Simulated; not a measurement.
## Where Cr_Si puts its levels in the gap of SiC (F-43m)

Aim: at which Fermi levels does Cr_Si in SiC (F-43m) change its charge? The model is a cell of 54 host atoms with 1 Si taken out and 1 Cr put in.

Program: an electronic-structure code. Level of theory: place-levels on r2SCAN runs: charge-transition levels and formation energies with image-charge correction and potential alignment at the atomic sites; PAW set soft_1. Results are calculated unless marked as measured.

The experiments to compare with:

“Insight into the structural, elastic and electronic properties of a new orthorhombic 6O-SiC polytype” (2020, pmc:7200658) quotes from earlier work for SiC, cubic 3C zincblende (literature value): band gap (indirect gap) 2.4 eV [literature value; measurement temperature and method not stated].

In doubt: warnings of the run leave room for a lower electronic state (in some of the runs), so energies may not be the lowest and differences between runs may mislead.

### 1. The starting structure

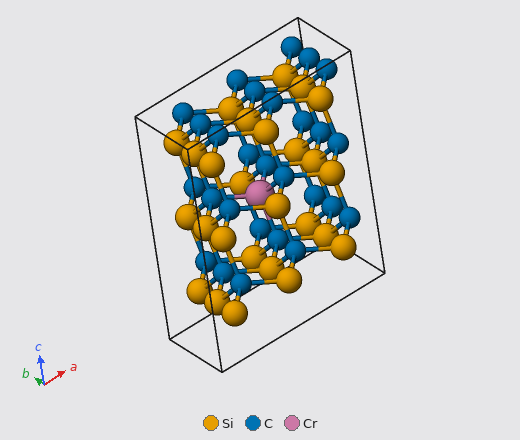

Start, viewed slightly off an axis; silicon orange, carbon blue, chromium pink.

The cell holds 54 atoms: 26 Si, 27 C and 1 Cr. Its edges and angles: a = 9.242 Å, b = 9.242 Å, c = 9.242 Å, α = 60.0°, β = 60.0°, γ = 60.0°. It derives from SiC (space group F-43m). Nearest the centre at fractional (0.333, 0.667, 0.667): Cr35 at 0.00 Å, C30 at 1.89 Å, C34 at 1.89 Å, C36 at 1.89 Å, C18 at 1.89 Å, Si25 at 3.08 Å, Si23 at 3.08 Å, Si13 at 3.08 Å.

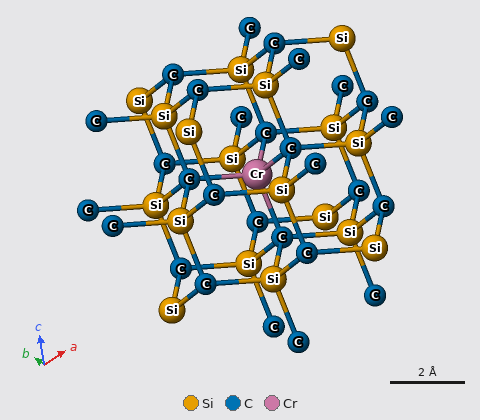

The atoms within 5 Å of the centre.

Coordinates:

```xyz
54
Lattice="0.0000 6.5349 6.5349 6.5349 0.0000 6.5349 6.5349 6.5349 0.0000" Properties=species:S:1:pos:R:3 pbc="T T T"
Si    0.0000    0.0000    0.0000
C     1.0891    1.0891    1.0891
Si    2.1783    2.1783    0.0000
C     3.2674    3.2674    1.0891
Si    4.3566    4.3566    0.0000
C     5.4457    5.4457    1.0891
Si    2.1783    0.0000    2.1783
C     3.2674    1.0891    3.2674
Si    4.3566    2.1783    2.1783
C     5.4457    3.2674    3.2674
Si    6.5349    4.3566    2.1783
C     7.6240    5.4457    3.2674
Si    4.3566    0.0000    4.3566
C     5.4457    1.0891    5.4457
Si    6.5349    2.1783    4.3566
C     7.6240    3.2674    5.4457
Si    8.7132    4.3566    4.3566
C     9.8023    5.4457    5.4457
Si    0.0000    2.1783    2.1783
C     1.0891    3.2674    3.2674
Si    2.1783    4.3566    2.1783
C     3.2674    5.4457    3.2674
Si    4.3566    6.5349    2.1783
C     5.4457    7.6240    3.2674
Si    2.1783    2.1783    4.3566
C     3.2674    3.2674    5.4457
Si    4.3566    4.3566    4.3566
C     5.4457    5.4457    5.4457
Si    6.5349    6.5349    4.3566
C     7.6240    7.6240    5.4457
Si    4.3566    2.1783    6.5349
C     5.4457    3.2674    7.6240
Si    6.5349    4.3566    6.5349
C     7.6240    5.4457    7.6240
Cr    8.7132    6.5349    6.5349
C     9.8023    7.6240    7.6240
Si    0.0000    4.3566    4.3566
C     1.0891    5.4457    5.4457
Si    2.1783    6.5349    4.3566
C     3.2674    7.6240    5.4457
Si    4.3566    8.7132    4.3566
C     5.4457    9.8023    5.4457
Si    2.1783    4.3566    6.5349
C     3.2674    5.4457    7.6240
Si    4.3566    6.5349    6.5349
C     5.4457    7.6240    7.6240
Si    6.5349    8.7132    6.5349
C     7.6240    9.8023    7.6240
Si    4.3566    4.3566    8.7132
C     5.4457    5.4457    9.8023
Si    6.5349    6.5349    8.7132
C     7.6240    7.6240    9.8023
Si    8.7132    8.7132    8.7132
C     9.8023    9.8023    9.8023
```

Known beforehand: the electronic dielectric constant, 7.06, and the static one, 10.43, computed on the host (DFPT, PBEsol, on the r2SCAN cell), and a cell off the functional's own equilibrium shifts the ionic part.

The cell's shortest repeat is 9.2 Å.

### 2. Charge states

Levels follow from differences of total energies between charge states, each relaxed by itself.

Each atom starts 0.05 Å or so off its site in a random direction: a symmetric start keeps its symmetry, and would miss off-centre moves and Jahn–Teller distortions. Forces are taken on a 2×2×2 shifted mesh. The cell holds 1 electron more than the neutral one, with a uniform background that keeps it neutral on the whole. The electron count is odd, so at least one spin is unpaired; this run locks the moment at 1 μB.

The sampling was tested on the host first: at the k-points planned (1x1x1 shifted 0.25 0.25 0.25) its energy lies 0.119 eV an atom from the dense-mesh value, so the final energies take a denser sampling.

One of the inputs; charge, spin and start change from state to state.

File qm1_M1.relax/input.yaml:

```yaml
crystal:
  lattice:
    - [0.0, 2.17829624, 2.17829624]
    - [2.17829624, 0.0, 2.17829624]
    - [2.17829624, 2.17829624, 0.0]
  atoms:
    - { symbol: Si, position: [0.0, 0.0, 0.0] }
    - { symbol: C, position: [0.25, 0.25, 0.25] }
  supercell: [3, 3, 3]
  defects: [{ substitution: { at: 34, symbol: Cr } }]
total_charge: -1
basis:
  ecutwfc: 500
  xc_grid: 2
hamiltonian:
  xc: r2scan
  pseudopotentials: { kind: paw, paw: { folder: soft_1 } }
kpoints:
  mp_grid: { grid: [2, 2, 2], shift: [0.5, 0.5, 0.5] }
magnetization:
  spin_polarized: true
  initial_magnetization: 1
  spin_locking: { lock_magnetization: hard }
scf:
  occupations: { method: fixed }
  max_iter: 80
output:
  forces: true
  charged_corrections: { epsilon: 7.06, static_epsilon: 10.43 }
relax:
  f_tol: 0.02
  max_steps: 80
  random_displacement: { amplitude: 0.05, seed: 6648 }
checkpoint:
  write: "../qm1_M1.relax.run"
  compress: false
  write_wavefunctions: true
  write_every: 100000
```

Launch:

```bash
$ dft run input.yaml --threads 4 --pin off --max-ram 7536MiB --backend cpu --events-out ev --progress --plain --runs-dir out
```

The run of this state that the levels use, under r2SCAN:

File qm1_M1.point/input.yaml:

```yaml
crystal:
  checkpoint: "../qm1_M1.relax.run"
  host: checkpoint
total_charge: -1
basis:
  ecutwfc: 500
  xc_grid: 2
hamiltonian:
  xc: r2scan
  pseudopotentials: { kind: paw, paw: { folder: soft_1 } }
kpoints:
  mp_grid: { grid: [2, 2, 2], shift: [0.5, 0.5, 0.5] }
magnetization:
  spin_polarized: true
  initial_magnetization: 1
  spin_locking: { lock_magnetization: hard }
scf:
  occupations: { method: fixed }
  max_iter: 80
output:
  forces: true
  eigenvalues: true
  charged_corrections:
    epsilon: 7.06
    static_epsilon: 10.43
    defect_position: [0.333333, 0.666667, 0.666667]
  eigenstates: { localisation: true }
  populations: true
  efg: {}
checkpoint:
  read: "../qm1_M1.relax.run"
  write: "../qm1_M1.point.run"
  compress: false
  write_wavefunctions: false
  write_every: 100000
```

Relaxations under r2SCAN at a 2×2×2 shifted mesh; times on 4 threads of Arm Neoverse V1, shared host:

| charge | moment (μB) | occupations | outcome | steps | largest displacement against the far atoms (Å) | time |
| --- | --- | --- | --- | --- | --- | --- |
| −1 | 1 | fixed | converged | 5 | 0.07 | 5.8 min |
| 0 | 0 | fixed | converged | 7 | 0.04 | 8.8 min |
| 0 | 2 | fixed | converged | 6 | 0.06 | 6.2 min |
| +1 | 1 | fixed | converged | 9 | 0.03 | 12 min |

Single points under r2SCAN at a 2×2×2 shifted mesh; times on 4 threads of Arm Neoverse V1, shared host:

| charge | moment (μB) | occupations | outcome | time |
| --- | --- | --- | --- | --- |
| −1 | 1 | fixed | converged | 66 s |
| 0 | 0 | fixed | converged | 34 s |
| 0 | 2 | fixed | converged | 66 s |
| +1 | 1 | fixed | converged | 69 s |

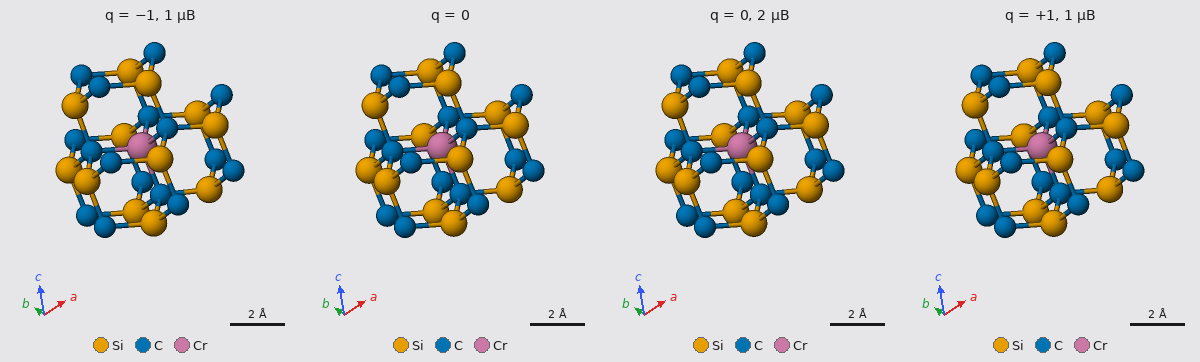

The structures near the centre after relaxation with r2SCAN, by charge.

Distances (Å) from Cr35 to the nearest atoms after relaxation with r2SCAN:

| charge | moment (μB) | 1. | 2. | 3. | 4. | 5. | 6. |
| --- | --- | --- | --- | --- | --- | --- | --- |
| −1 | 1 | C 1.95 | C 1.95 | C 1.96 | C 1.96 | Si 3.08 | Si 3.08 |
| 0 | 0 | C 1.91 | C 1.92 | C 1.92 | C 1.92 | Si 3.07 | Si 3.07 |
| 0 | 2 | C 1.94 | C 1.94 | C 1.94 | C 1.94 | Si 3.08 | Si 3.08 |
| +1 | 1 | C 1.90 | C 1.90 | C 1.91 | C 1.91 | Si 3.09 | Si 3.09 |

### 3. Placing the levels, r2SCAN

A charged cell interacts with its images and the background, and its potential has another zero than the host's. place-levels removes the first by a point-charge model, screened by the static dielectric constant since the ions have relaxed around the charge, and the second by comparing potentials at atoms far from the defect.

The host is a run of the defect-free crystal in the same cutoffs, grids and k-points, so that basis and sampling errors cancel in part in the differences. The host is run in a cell of 2 atoms on a matching mesh. Its band edges are searched through the zone by a band path, so the gap is smaller than, or equal to, that on the mesh. Chemical potentials are energies per atom of Si (diamond) and Cr (bcc, antiferromagnetic), run with the same functional and cutoff.

File levels.point.yaml:

```yaml
host:
  run: host.point.run
states: [qm1_M1.point.run, q0.point.run, q0_M2.point.run, qp1_M1.point.run]
geometry_from:
  qm1_M1.point.run: qm1_M1.relax.run
  q0.point.run: q0.relax.run
  q0_M2.point.run: q0_M2.relax.run
  qp1_M1.point.run: qp1_M1.relax.run
  host.point.run: host.relax.run
chemical_potentials:
  Si:
    energy: -639.06578
    dataset: <sha256 of the dataset>
  Cr:
    energy: -3382.701291
    dataset: "<sha256 of the dataset>"
epsilon: 7.06
static_epsilon: 10.43
vertical:
  - { from: qm1_M1.point.run, to: qm1_M1.point_neutral.run }
```

Launch:

```bash
$ dft place-levels levels.point.yaml -- --threads 4 --pin off --max-ram 7536MiB
```

Numbers of over 12 decimals in the logs are rounded to 6 here.

Output:

```text
[... repeated set-up lines and file paths are left out, and long positions are rounded to six places ...]
(+1/0) 0.084 eV above the valence edge, 1.626 eV under the conduction edge
(0/-1) 1.766 eV above the valence edge (+2.348 eV without the band-filling correction), in the conduction band
formation energy of charge +1: +2.289 eV with the Fermi level at the valence edge
formation energy of charge 0: +2.374 eV with the Fermi level at the valence edge
formation energy of charge -1: +4.140 eV with the Fermi level at the valence edge
vertical -1 to 0: no energy, since no alignment is typed
  the change from vertical[0].from (qm1_M1.point.run) to vertical[0].to (qm1_M1.point_neutral.run): by its potential at epsilon 7.06 it stands at 0.360 0.694 0.693, with an rms radius of about 3.7 Å (2.1 2.1 2.1 Å across the planes of the cell's vectors); [...]
  edges by r2scan, gap 1.710 eV; the host is sampled to repeats of 18.48 Å
  the defect's cells are sampled to repeats of 18.48 Å, like sampling
  charge +1: -26816.6412 eV with its correction of +0.318 eV, at epsilon 10.43, aligned at sites: +0.0757 eV, mean over 19 atomic sites at or beyond 4.62 Å from the defect at [0.3333, 0.6667, 0.6667], with +0.000000 for the charge's moments and without [...]
  charge 0: +0.000 eV for its dipole among its images, +0.000 omitted
  charge -1: -26795.4538 eV with its correction of +0.064 eV, at epsilon 10.43, aligned at sites: +0.1786 eV, mean over 19 atomic sites at or beyond 4.62 Å from the defect at [0.3333, 0.6667, 0.6667], with +0.000000 for the charge's moments and without [...]
  charge 0: states[1] (q0.point.run) stands 1.475 eV higher, with a moment of 0.00 μB against 2.00
  of states[3] (qp1_M1.point.run): how wide its charge is, is not read beside other atoms or cores, and a band state would take no correction. [...]
  of states[2] (q0_M2.point.run): stability_check_not_made
  of states[0] (qm1_M1.point.run): it parts from the run at its places by a charge that spreads by about 2.1 Å along one vector (1.3 Å or more is wide), by its potential at epsilon 7.06, taken for that of held ions (one typed too small widens it), where the [...]
  of states[1] (q0.point.run): band_overlap_at_count; of the run under geometry_from: band_overlap_at_count; of the run under geometry_from: earlier_solves_read_negative
  of vertical[0].from (qm1_M1.point.run): its moments are held at its close (magnetization.spin_locking), by a field of 0.062 eV a Bohr magneton, and its energy and levels are of the state that this holds: a run that lets them go can end lower; [...]
  of vertical[0].to (qm1_M1.point_neutral.run): band_overlap_at_count; minimisation_begun
```

Elapsed: 0.36 s, on 4 threads of Arm Neoverse V1, shared host.

Levels between the charges placed, in eV above the valence top:

|  | gap (eV) | (+1/0) | (0/−1) |
| --- | --- | --- | --- |
| r2SCAN | 1.71 | 0.08 | 1.77 |

Corrections by state:

| charge | moment (μB) | image terms and alignment (eV) | band filling (eV) | ε used | over the lowest of its charge, as the program ranks them, band filling apart (eV) |
| --- | --- | --- | --- | --- | --- |
| +1 | 1.0 | 0.318 | - | 10.43 | 0.000 |
| 0 | 2.0 | 0.000 | - | - | 0.000 |
| −1 | 1.0 | 0.064 | -0.582 | 10.43 | 0.000 |
| 0 | 0.0 | 0.000 | - | - | 1.475 |

The charged structures listed were also run neutral, and place-levels reads from each pair, by the potential or the spins, how wide the charge is by which they differ; that can be the carrier of either run.

| charge | rms radius (Å) | spread where it is widest against the cell (Å) | wide from (Å) | reading |
| --- | --- | --- | --- | --- |
| −1 | 3.7 | 2.12 | 1.31 | wide |

The neutral runs of these pairs need not share the spin of the lowest neutral state, and very wide values only mean spread over the cell.

From the program's caveats on the states, each cut to its opening words:

- charge +1 (1 μB): how wide its charge is, is not read beside other atoms or cores, and a band state would take no correction
- charge +1 (1 μB): its alignment with the host at atomic sites is doubtful: the mean over the far sites moves by -0.1317 eV from their farther parts to their nearer, more than [...]
- charge +1 (1 μB), 0 (2 μB), −1 (1 μB): flagged: stability check not made
- charge −1 (1 μB): it parts from the run at its places by a charge that spreads by about 2.1 Å along one vector (1.3 Å or more is wide), by its potential at epsilon 7.06, taken [...]
- charge −1 (1 μB): a band-filling correction moves a carrier to the host's band edge, which changes its energy by -0.582 eV
- charge −1 (1 μB): its moments are held at its close (magnetization.spin_locking), by a field of 0.062 eV a Bohr magneton, and its energy and levels are of the state that this [...]
- charge 0: filled levels lie above empty ones at the fixed electron count

The host's formation energy from the elements is -0.356 eV per atom; it sets how far the chemical potentials can move.

Formation energies (eV), C-rich (Δμ(C) = 0.00 eV, Δμ(Si) = -0.71 eV, Δμ(Cr) = 0.00 eV):

| charge | Fermi level at the valence top | at the conduction bottom |
| --- | --- | --- |
| +1 | 1.58 | 3.29 |
| 0 | 1.66 | 1.66 |
| −1 | 3.43 | 1.72 |

Formation energies (eV), Si-rich (Δμ(Si) = 0.00 eV, Δμ(C) = -0.71 eV, Δμ(Cr) = 0.00 eV):

| charge | Fermi level at the valence top | at the conduction bottom |
| --- | --- | --- |
| +1 | 2.29 | 4.00 |
| 0 | 2.37 | 2.37 |
| −1 | 4.14 | 2.43 |

Charge transition levels, in eV, zero at the valence-band top of the host:

|  | conduction bottom | valence top |
| --- | --- | --- |
| Cr_Si | 1.71 | 0.00 |

|  | level | energy (eV) |
| --- | --- | --- |
| Cr_Si | (+1/0) | 0.08 |
| Cr_Si | (0/−1) | 1.77 |

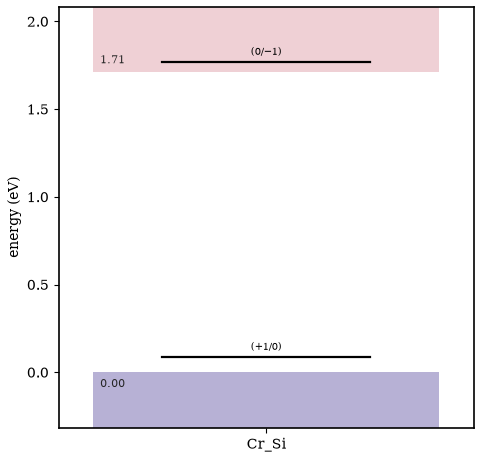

Charge transition levels. Shaded: valence and conduction bands.

### 4. Outcome

- gap of the host: 1.71 eV (r2SCAN)
- level (plus 1/0): 0.08 eV above the valence top
- level (0/minus 1): 1.77 eV above the valence top, past the conduction bottom (2.35 eV above the valence top without the band-filling term)
- lowest of the charges placed, just above the valence top (0.02 eV): +1
- lowest of the charges placed, just below the conduction bottom (0.02 eV): 0
- lowest formation energy at mid-gap of the charges run, C-rich: 1.66 eV
- lowest formation energy at mid-gap of the charges run, Si-rich: 2.37 eV

In words: Of the charges placed (−1, 0 and +1), the lowest changes at 0.08 eV (+1/0) above the valence top, in a gap of 1.71 eV. (+1/0) lies nearer to a band edge than the share of the finite-size correction in it (0.32 eV), and that correction holds for a localised charge alone. (+1/0) lies 0.08 eV from a band edge, less than the doubt on such levels. Charges above +1 were not placed, so these runs say nothing of levels that involve them. States placed: +1 at 1 μB; 0 at 2 μB and 0 μB; −1 at 1 μB. Other spin states or structures, where not listed, weren't placed. The program finds carriers beyond a band edge of the host and adds a band-filling term at charge −1 (-0.58 eV); steps to such a charge show no bound level, and a defect level inside a band would be read the same way. Cr is taken at its element; compounds, which aren't counted here, bound the chemical potentials and would shift these formation energies. The program doubts the alignment of potentials for at least one state, a sign that the cell is small. Keep in mind: r2SCAN makes the gap too small and tends to spread out bound carriers.

Computed beside measured:

```
                             quantity  measured           r2SCAN
band gap (least gap of the host) (eV)       2.4  1.71 (-0.69 eV)
```

Measured values from pmc:7200658 (2020).

How well it matches: The band gap is off by -0.69 eV. Local and semilocal functionals usually give gaps below the measured ones. Zero-point and thermal motion shift the measured gap.

[Logs are printed without paths, hosts, clocks, repeated set-up lines and the standing remarks that a program may print on its own settings, such as how far it seeks lower states.]

[Hosts, paths, dates, database ids (printed as entryN), source tags and the programs' standing remarks are cut or masked in the printed files.]

[Where a table of states has a column of steps, it counts the stored structures, which are thinned; the runs took as many ionic steps or more.]

[A defect's name tells the site on which it was built; relaxed atoms can leave that site.]

[For some hosts the program warned that the k-mesh of the response run may be too coarse for force constants and the static dielectric constant; such warnings are not shown here.]
